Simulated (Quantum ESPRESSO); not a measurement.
# InAs: infrared lines

InAs in the cubic space group F4̄3m, a = 6.016 Å. The modes were computed with LDA in Quantum ESPRESSO (a plane-wave cutoff of 680 eV and 8 × 8 × 8 k-points), at the computed lattice constants. Each line is drawn with a width of 8 cm⁻¹, chosen for the plot; the lines are those of transverse modes, and the longitudinal ones of polar modes lie higher.

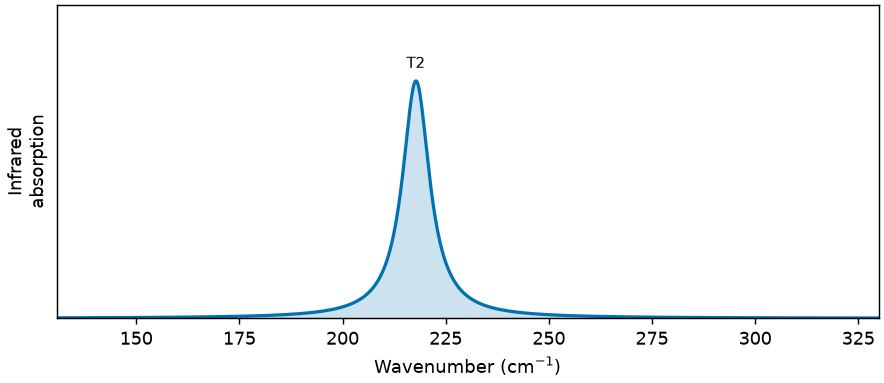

With two atoms in the primitive cell there are 3 optical modes. The two transverse ones lie at 217.8 cm⁻¹; the longitudinal one is lifted by its electric field.

Measured cost of this study's runs, whether or not they are used above (LDA, InAs, 2 atoms, k-mesh 8×8×8, cutoff 50 Ry), on shared hosts:

| program | run | hardware | wall time |
| --- | --- | --- | --- |
| Quantum ESPRESSO's pw.x | SCF | 4 MPI ranks of Arm Neoverse V2 | 12 s |
| Quantum ESPRESSO's ph.x | phonons by linear response | 4 MPI ranks of Arm Neoverse V2 | 3.4 min |
| Quantum ESPRESSO's dynmat.x | zone-centre modes, IR and Raman | 1 thread of Arm Neoverse V2 | 0.47 s |

Each time is that of one step. Some steps read the files of earlier runs, which need not all be listed here.

[This study's Quantum ESPRESSO runs used version 7.5.]
